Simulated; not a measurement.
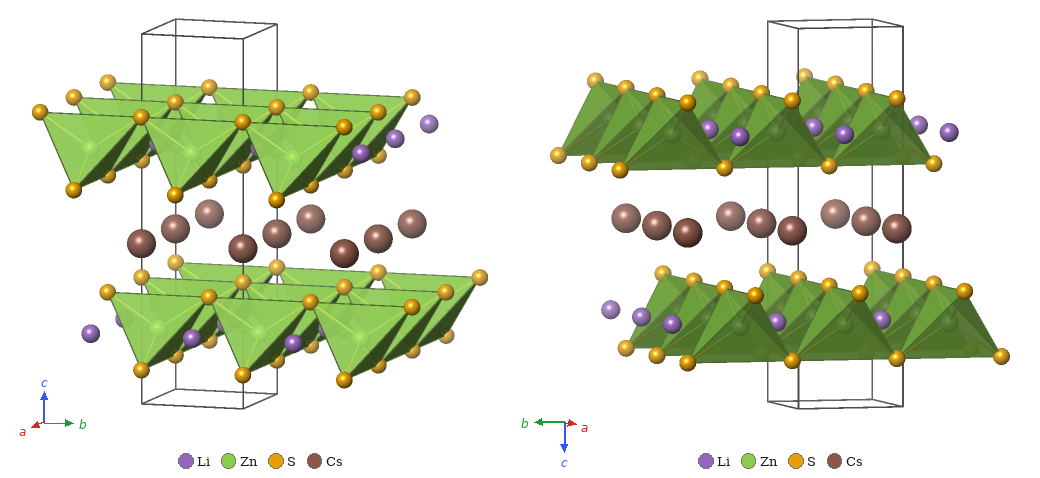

Polyhedra are drawn about Zn (bonds: S–Zn below 2.7 Å); other atoms are plain spheres. Two views of the same piece.

CsLiZnS₂ (space group I-4m2, No. 119): the input geometry of an electronic-structure calculation (not necessarily at equilibrium).

What figure surrounds each Zn atom, and what does it share with the other drawn polyhedra?

Answer. Zn: ZnS4 tetrahedron, sharing corners with four neighbours.

How do these polyhedra hang together as a whole?

Answer. They form layers of corner-sharing tetrahedra parallel to (001). Their corner atoms also have Cs and Li as close neighbours (those links are not drawn).

The PBEsol single point behind this (5 atoms in its input) took 34 s of wall time on one thread (processor not recorded). The program was a development build.
